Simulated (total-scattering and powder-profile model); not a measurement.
# Reading a structure type from G(r)

The pair distribution function below belongs to a cubic compound of indium and arsenic in the ratio 1 : 1. It was computed for X-rays, with data up to Q = 25 Å⁻¹. What is the structure, and how long is the edge of its cell?

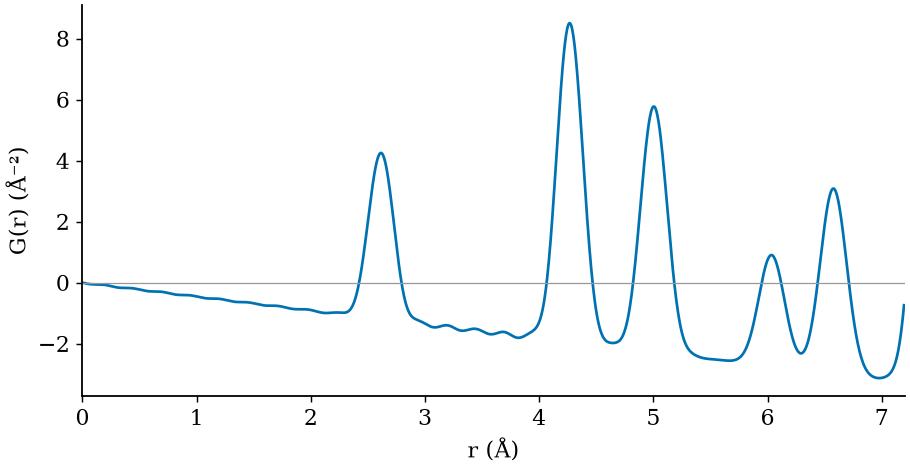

**Solution.** The first three peaks stand at 2.61 Å, 4.27 Å and 5.00 Å, in the ratio 1 : 1.64 : 1.92. For a compound AB the common cubic types give 1 : √2 : √3 (rock salt), 1 : 1.63 : 1.91 (zinc blende) and 1 : 1.15 : 1.63 (caesium chloride), so this is zinc blende. The edge is a = 4r₁/√3 = 6.03 Å; the structure of InAs used for the curve has 6.036 Å.
